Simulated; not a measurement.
**C₅H₅NO: trial inputs and their diagnosis**

3 inputs were typed for C₅H₅NO. Each is run as it stands; the log then has to tell whether the result can be used.

Computed with an electronic-structure code, Gaussian basis. Level: the settings change from run to run.

### Step 1. The geometry

The structure was relaxed beforehand with PBE0-D4/def2-TZVP.

12 atoms, charge 0, spin multiplicity 1.

Atoms are counted from 1 here; the program's logs count them from 0.

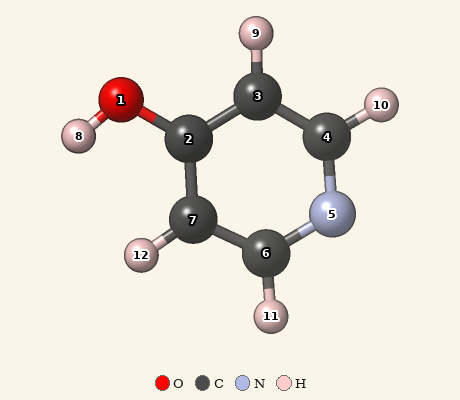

The structure; oxygen red, carbon dark grey, nitrogen light blue, hydrogen pink; atoms are numbered from 1 in the order of the file.

### Step 2. Input 1

The input, in.yaml:

```yaml
crystal:
  periodic: [false, false, false]
  atoms:
    - {symbol: O, position_ang: [0.215208, -1.855556, 1.406466]}
    - {symbol: C, position_ang: [0.102471, -0.727703, 0.909689]}
    - {symbol: C, position_ang: [0.549761, 0.529363, 1.362999]}
    - {symbol: C, position_ang: [0.654300, 1.356060, 0.021903]}
    - {symbol: N, position_ang: [0.156828, 1.051122, -1.414785]}
    - {symbol: C, position_ang: [-0.342413, 0.324702, -1.240412]}
    - {symbol: C, position_ang: [-0.446444, -0.723789, -0.461206]}
    - {symbol: H, position_ang: [-0.757642, -2.415333, 1.079644]}
    - {symbol: H, position_ang: [1.231712, 0.381977, 1.845331]}
    - {symbol: H, position_ang: [1.416156, 2.052562, 0.118300]}
    - {symbol: H, position_ang: [-1.304270, 0.579158, -2.285718]}
    - {symbol: H, position_ang: [-1.334815, -1.677978, -1.048094]}
basis:
  gaussian: {orbitals: def2-SVPD, final_grid: {core_spheres: 20, valence_spheres: 16, degree: 47}}
total_charge: -1
magnetization: {spin_polarized: true, initial_magnetization: 1}
hamiltonian: {xc: {name: SVWN5}}
accuracy: high
relax: {f_tol: 0.001, max_steps: 3}
```

The run is started by

```
> dft run in.yaml --threads 4 --pin off --events-out ev --progress --plain --max-ram 10444MiB
```

What it wrote:

```text
Functional definition: SVWN5
  name "SVWN5"
  cite "Dirac, Proc. Camb. Phil. Soc. 26, 376 (1930) doi:10.1017/S0305004100016108"
  cite "Slater, Phys. Rev. 81, 385 (1951) doi:10.1103/PhysRev.81.385"
  cite "Vosko, Wilk & Nusair, Can. J. Phys. 58, 1200 (1980) doi:10.1139/p80-159"
  exchange = slater_x
  correlation = vwn5_c
4007 factors; integrals over basis functions are off by at most 1.8e-9 eV
mean field evaluation 1: about -8687.7734 eV, gradient 5.4e1 eV
mean field evaluation 2: about -8589.1752 eV, gradient 1.3e2 eV
mean field evaluation 4: about -8699.9810 eV, gradient 1.9e1 eV
mean field evaluation 8: about -8701.7056 eV, gradient 1.8e0 eV
mean field evaluation 16: about -8701.7266 eV, gradient 2.6e-3 eV
mean field evaluation 32: about -8701.7266 eV, gradient 1.0e-7 eV
mean field evaluation 64: about -8701.5381 eV, gradient 1.8e0 eV
mean field -8701.72658409 eV, -319.7825537231 hartree, gradient 4.7e-8 eV, S^2 0.755551; 6 other end points of the search recorded, 0 dependent functions left out
the calculation of the forces begins
reference -8701.72658810 eV, -319.7825538704 hartree; 26, 25 occupied and 157, 158 virtual orbitals, 4007 factors
relax step   1: F+E_penalty+E_count = -8701.72658409 eV  Δ(F+E_penalty+E_count) = +0.000e0 eV  max|allowed force component| = 7.465e1 eV/Å  Δτ_max = 0.0000 Å  (148 SCF iters, accepted)
these checks for a lower state are left out or cut short: starts, cluster_reference, orbital_swaps, neighbouring_geometries, increment
4014 factors; integrals over basis functions are off by at most 3.0e-9 eV
mean field -8716.34907526 eV, -320.3199203624 hartree, gradient 8.0e-8 eV, S^2 0.753682; 0 other end points of the search recorded, 0 dependent functions left out
the calculation of the forces begins
reference -8716.34907921 eV, -320.3199205072 hartree; 26, 25 occupied and 157, 158 virtual orbitals, 4014 factors
relax step   2: F+E_penalty+E_count = -8716.34907526 eV  Δ(F+E_penalty+E_count) = -1.462e1 eV  max|allowed force component| = 8.580e0 eV/Å  Δτ_max = 0.1948 Å  (60 SCF iters, accepted)
these checks for a lower state are left out or cut short: starts, cluster_reference, orbital_swaps, neighbouring_geometries, increment
4020 factors; integrals over basis functions are off by at most 2.8e-9 eV
mean field -8720.85910732 eV, -320.4856609835 hartree, gradient 1.8e-8 eV, S^2 0.752133; 0 other end points of the search recorded, 0 dependent functions left out
the calculation of the forces begins
reference -8720.85911120 eV, -320.4856611258 hartree; 26, 25 occupied and 157, 158 virtual orbitals, 4020 factors
relax step   3: F+E_penalty+E_count = -8720.85910732 eV  Δ(F+E_penalty+E_count) = -4.510e0 eV  max|allowed force component| = 4.979e0 eV/Å  Δτ_max = 0.1946 Å  (57 SCF iters, accepted)
Error: geometry relaxation did not converge after 3 steps: max|allowed force component| = 4.98e0 eV/Å (threshold 1.0e-3). Raise `relax.max_steps` over both its present limit and 3, loosen `relax.f_tol`, or start from a geometry closer to equilibrium. Where this run's directory can be resumed (`checkpoint.write`), a resume goes on for up to `relax.max_steps` more
```

Wall time 36 s (4 threads of Intel Xeon, shared host); peak memory 1.2 GiB.

**Diagnosis.** The run did not converge. The relaxation is allowed too few steps for its threshold. The start was also shaken off the relaxed geometry, so there is far to go. It also asks for charge -1 and multiplicity 2, another species or state than the molecule above. Its coordinates are also moved off the relaxed structure. Cure: raise relax.max_steps.

### Step 3. Input 2

The input, in.yaml:

```yaml
crystal:
  periodic: [false, false, false]
  atoms:
    - {symbol: O, position_ang: [-0.055078, -1.744058, 1.456401]}
    - {symbol: C, position_ang: [-0.012642, -0.702097, 0.603436]}
    - {symbol: C, position_ang: [0.735406, 0.412221, 0.959887]}
    - {symbol: C, position_ang: [0.775149, 1.478551, 0.080428]}
    - {symbol: N, position_ang: [0.143724, 1.513198, -1.090306]}
    - {symbol: C, position_ang: [-0.565716, 0.438805, -1.412599]}
    - {symbol: C, position_ang: [-0.680288, -0.687732, -0.614617]}
    - {symbol: H, position_ang: [-0.604610, -2.441227, 1.085858]}
    - {symbol: H, position_ang: [1.268051, 0.433856, 1.902127]}
    - {symbol: H, position_ang: [1.353848, 2.361659, 0.337347]}
    - {symbol: H, position_ang: [-1.080040, 0.470782, -2.369500]}
    - {symbol: H, position_ang: [-1.277793, -1.533958, -0.938463]}
basis:
  gaussian: {orbitals: STO-3G, final_grid: {core_spheres: 5, valence_spheres: 4, degree: 11}, nuclear_model: gaussian}
magnetization: {spin_polarized: true, initial_magnetization: 1}
hamiltonian: {xc: {name: r2SCAN}, dispersion: d3bjatm}
output: {forces: true}
```

Same command.

What it wrote:

```text
Error: a molecule whose nuclei and cores have a total charge of 50 cannot have a net charge of 0 together with 1 unpaired electrons
```

Run time: 0.05 s. Hardware: 4 threads of Intel Xeon, shared host.

Diagnosis: Refused before any calculation. The number of unpaired electrons doesn't fit the electron count. To mend it, make charge and initial_magnetization agree: an even electron count takes an even number of unpaired electrons.

### Step 4. Input 3

The input, in.yaml:

```yaml
crystal:
  periodic: [false, false, false]
  atoms:
    - {symbol: O, position_ang: [-0.079452, -1.766076, 1.408904]}
    - {symbol: C, position_ang: [-0.045518, -0.659857, 0.586662]}
    - {symbol: C, position_ang: [0.745139, 0.377617, 0.912380]}
    - {symbol: C, position_ang: [0.758264, 1.485399, 0.094025]}
    - {symbol: N, position_ang: [0.138587, 1.516264, -1.020623]}
    - {symbol: C, position_ang: [-0.589611, 0.488547, -1.384024]}
    - {symbol: C, position_ang: [-0.641421, -0.789046, -0.598902]}
    - {symbol: H, position_ang: [-0.602166, -2.443440, 1.027557]}
    - {symbol: H, position_ang: [1.272968, 0.457401, 1.845036]}
    - {symbol: H, position_ang: [1.393778, 2.329861, 0.372435]}
    - {symbol: H, position_ang: [-1.031133, 0.456158, -2.379451]}
    - {symbol: H, position_ang: [-1.275113, -1.568478, -0.905066]}
basis:
  gaussian: {orbitals: pcseg-2}
hamiltonian: {xc: {name: B2PLYP}, dispersion: d2}
output: {forces: true}
```

Launched as before.

What it wrote:

```text
Error: YAML parse error: error: line 18 column 47: hamiltonian.dispersion: `d2` is not `none`, `rvv10`, `d3bj`, `d3bjatm`, `d4` or a map `{method: …, s8: …, a1: …, a2_bohr: …}` (numbers without units, a2 in bohr) or `{method: …, functional: …}`
  --> <input>:18:47
   |
16 | basis:
17 |   gaussian: {orbitals: pcseg-2}
18 | hamiltonian: {xc: {name: B2PLYP}, dispersion: d2}
   |                                               ^ hamiltonian.dispersion: `d2` is not `none`, `rvv10`, `d3bj`, `d3bjatm`, `d4` or a map `{method: …, s8: …, a1: …, a2_bohr: …}` (numbers without units, a2 in bohr) or `{method: …, functional: …}`
19 | output: {forces: true}
   |
```

Wall time 0.05 s (4 threads of Intel Xeon, shared host).

What is wrong: The program refused the input. d2 isn't among the dispersion terms that the program offers. Its coordinates are also moved off the relaxed structure. Fix: name d3bj, d3bjatm, d4 or rvv10, or leave the key out.

### Step 5. How the tries ended

| input | level | ended | cause | time |
| --- | --- | --- | --- | --- |
| 1 | SVWN5/def2-SVPD | not converged | the relaxation is allowed too few steps for its threshold | 36 s |
| 2 | r2SCAN/STO-3G | refused | the number of unpaired electrons doesn't fit the electron count | 0.05 s |
| 3 | B2PLYP/pcseg-2 | refused | d2 isn't among the dispersion terms that the program offers | 0.05 s |

**Reading.** 1 not converged, 2 refused. A refusal costs no computing time.
